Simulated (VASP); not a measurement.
# Band structure of Si

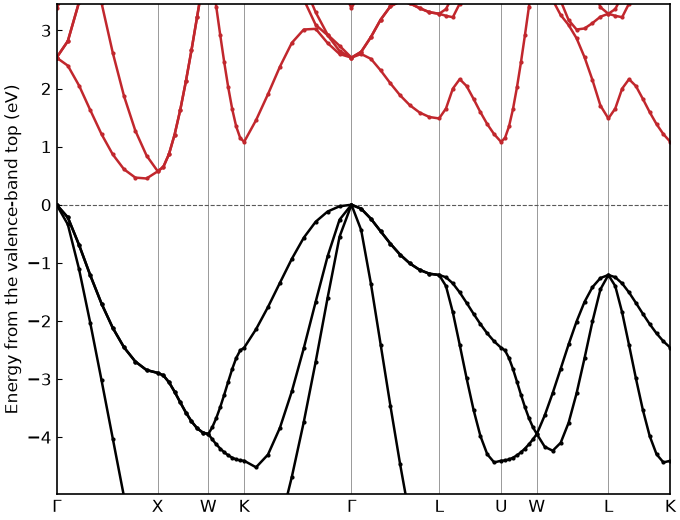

Silicon (Si) (space group Fd3̄m, No. 227), with a = 5.403 Å. The plot shows bands taken from an LDA calculation by VASP (a plane-wave cutoff of 350 eV and 8 × 8 × 8 k-points). Dots are the computed points. Zero is the top of the valence band.

On the lines shown, the highest filled state is at Γ, the lowest empty one between X and Γ (about 11 % of the way from X). The gap between them is 0.45 eV and indirect; the smallest vertical gap is 2.53 eV, at Γ. LDA as a rule gives too small a gap, so the measured one is probably larger.

Cost of the run (VASP, SCF and bands, LDA, Si, 2 atoms, k-mesh 8×8×8, cutoff 350 eV): 7.6 s of wall time on 8 MPI ranks of AMD EPYC 7R43 (Zen 3), shared host.
